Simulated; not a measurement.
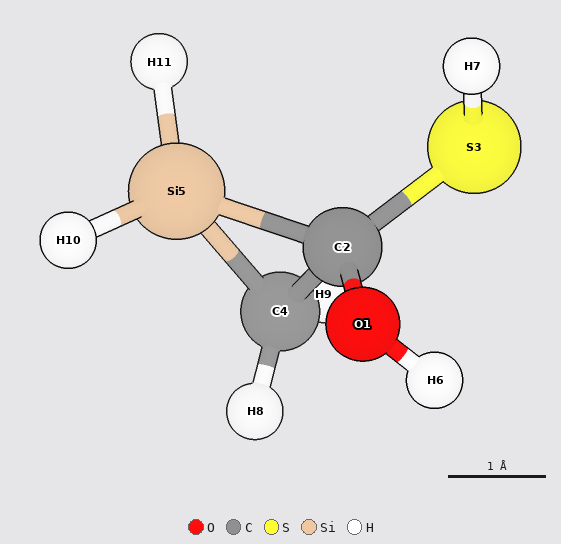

Figure 1. The structure (ball-and-stick view, seen at a tilt; atoms are numbered from 1 in the order of the input).

# Single-point calculation, with input and output: C2H6OSSi

System: C2H6OSSi, SMILES OC1(S)C[SiH2]1.
Method: RKS r2SCAN/def2-mTZVPP.

The geometry comes from this level: PBE0-D4/def2-TZVP. Figures and captions count atoms from 1; the log counts them from 0 in places.

## Log
```
Functional definition: r2SCAN
  name "r2SCAN"
  cite "Furness, Kaplan, Ning, Perdew & Sun, J. Phys. Chem. Lett. 11, 8208 (2020) doi:10.1021/acs.jpclett.0c02405"
  cite "Furness, Kaplan, Ning, Perdew & Sun, J. Phys. Chem. Lett. 11, 9248 (2020) doi:10.1021/acs.jpclett.0c03077"
  parent r2scan
  parameter k0 = 0.174
  parameter k1 = 0.065
  parameter a1 = 4.9479
  exchange = r2scan_x(k0 = k0, k1 = k1, a1 = a1)
  correlation = r2scan_c
1359 factors; their error is unknown
mean field evaluation 1: about -22917.4273 eV, gradient 7.0e1 eV
mean field evaluation 2: about -22884.4093 eV, gradient 1.3e2 eV
mean field evaluation 4: about -22928.1774 eV, gradient 1.0e1 eV
mean field evaluation 8: about -22928.4343 eV, gradient 1.8e-1 eV
mean field evaluation 16: about -22928.4003 eV, gradient 6.6e-4 eV
mean field -22928.40031389 eV, -842.6031701075 hartree, gradient 1.5e-5 eV, S^2 0.000000; 0 other end points of the search recorded, 0 dependent functions left out
the calculation of the forces begins
reference -22928.40032496 eV, -842.6031705144 hartree; 28, 28 occupied and 118, 118 virtual orbitals, 1359 factors
Total energy: -22928.40032496 eV, -842.6031705144 hartree
Atom 0 at     0.741654     1.415106     0.727885 Å, force     0.115180     0.433805    -0.082262 eV/Å
Atom 1 at     0.400848     0.149785     0.267065 Å, force    -0.260971     0.017148    -0.168561 eV/Å
Atom 2 at     1.508982    -1.184268     0.723416 Å, force     0.246905    -0.458440     0.231234 eV/Å
Atom 3 at    -1.072047    -0.283323     0.440709 Å, force    -0.108830    -0.036184     0.153292 eV/Å
Atom 4 at    -0.554997    -0.011212    -1.320950 Å, force    -0.028405     0.027803    -0.329257 eV/Å
Atom 5 at     0.766233     1.383345     1.693065 Å, force    -0.009465    -0.016985     0.206158 eV/Å
Atom 6 at     2.556133    -0.805808    -0.028740 Å, force     0.108851     0.047695    -0.077241 eV/Å
Atom 7 at    -1.693500     0.497410     0.871293 Å, force    -0.028584     0.035694     0.024814 eV/Å
Atom 8 at    -1.270416    -1.270787     0.844692 Å, force    -0.028848    -0.051635     0.008978 eV/Å
Atom 9 at    -1.047188     1.210008    -1.991785 Å, force    -0.004193    -0.009229     0.014304 eV/Å
Atom 10 at    -0.270299    -1.157153    -2.206049 Å, force    -0.001640     0.010328     0.018540 eV/Å
Dipole moment:    -0.147131     0.011935    -0.007038 e Å
```

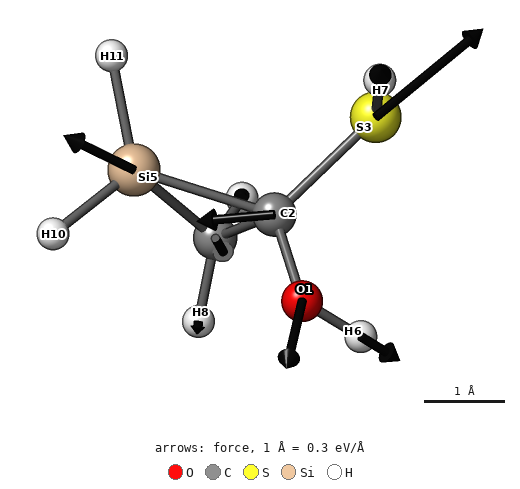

Figure 2. Forces on the atoms as black arrows (ball-and-stick view, seen at a tilt; atoms are numbered from 1 in the order of the input); the smallest are left out. The largest act on S3 (0.57 eV/Å); O1 (0.46 eV/Å); Si5 (0.33 eV/Å); C2 (0.31 eV/Å), among others. The geometry is not a stationary point of this energy.

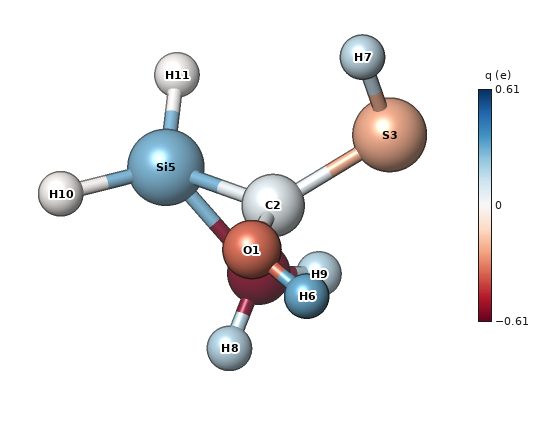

Figure 3. Mulliken charges, as the colour of each atom (ball-and-stick view, seen at a tilt; atoms are numbered from 1 in the order of the input; Mulliken charges depend strongly on the basis). By element: O −0.33, C −0.58 to +0.05, S −0.23, Si +0.30 and H −0.01 to +0.30 e.

This output came from the following input.

## Input
```yaml
crystal:
  periodic: [false, false, false]
  atoms:
    - {symbol: O, position_ang: [0.741654, 1.415106, 0.727885]}
    - {symbol: C, position_ang: [0.400848, 0.149785, 0.267065]}
    - {symbol: S, position_ang: [1.508982, -1.184268, 0.723416]}
    - {symbol: C, position_ang: [-1.072047, -0.283323, 0.440709]}
    - {symbol: Si, position_ang: [-0.554997, -0.011212, -1.320950]}
    - {symbol: H, position_ang: [0.766233, 1.383345, 1.693065]}
    - {symbol: H, position_ang: [2.556133, -0.805808, -0.028740]}
    - {symbol: H, position_ang: [-1.693500, 0.497410, 0.871293]}
    - {symbol: H, position_ang: [-1.270416, -1.270787, 0.844692]}
    - {symbol: H, position_ang: [-1.047188, 1.210008, -1.991785]}
    - {symbol: H, position_ang: [-0.270299, -1.157153, -2.206049]}
basis:
  gaussian: {orbitals: def2-mTZVPP}
hamiltonian: {xc: {name: r2SCAN}}
output: {forces: true}
```

Command:
```bash
dft run in.yaml --threads 4 --pin off --events-out ev --progress --plain --max-ram 10444MiB
```

## Results in brief

```tsv
quantity	value
outcome	converged
total energy	−22928.4003 eV
SCF solution under orbital rotations	stable
largest force (length of the vector)	0.570 eV/Å
dipole moment	0.71 D
hardware	4 threads of Arm Neoverse V2, 23 GiB of memory available, shared host
wall time	3.6 s (CPU time 13 s)
peak memory	0.49 GiB
```
